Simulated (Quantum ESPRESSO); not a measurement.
# SrAl₂Si₂: crystal structure

SrAl₂Si₂ (space group P3̄m1, No. 164); a = 4.221 Å and c = 7.491 Å. This is the relaxed structure, by revPBE in Quantum ESPRESSO.

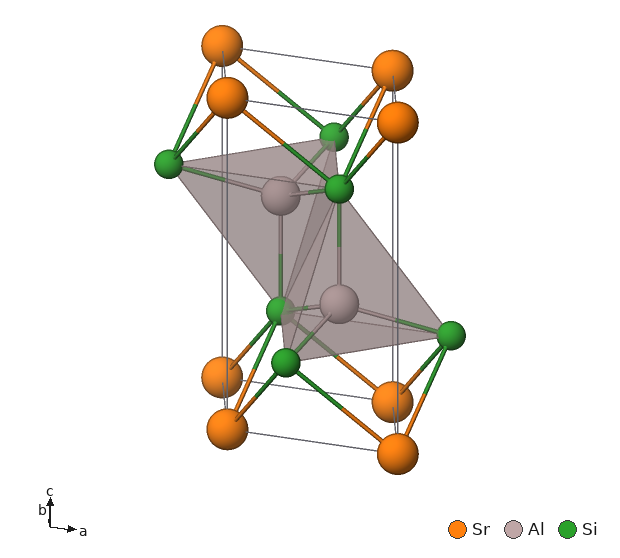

The Al atoms sit inside the shaded polyhedra. Thin lines mark the conventional cell. Atoms beyond the cell are drawn where they complete the neighbours of those inside.

Each Sr has six Si neighbours, 3.20 Å away, at the corners of a distorted octahedron. Around each Al lie four Si, at the corners of a tetrahedron, 2.54–2.60 Å away. The SrSi₆ octahedra share edges with one another. The AlSi₄ tetrahedra share edges and corners with one another. Each Si is bound to four Al and three Sr. The bonds link all atoms into one three-dimensional net.

The conventional cell holds 1 formula unit in 115.6 Å³, which makes a density of 2.84 g/cm³.

The run (Quantum ESPRESSO's pw.x, cell relaxation, revPBE, SrAl2Si2, 5 atoms, k-mesh 9×9×4, cutoff 612.3 eV) took 75 s on 8 MPI ranks of Arm Neoverse V2, shared host.

[This study's Quantum ESPRESSO runs used version 7.5.]
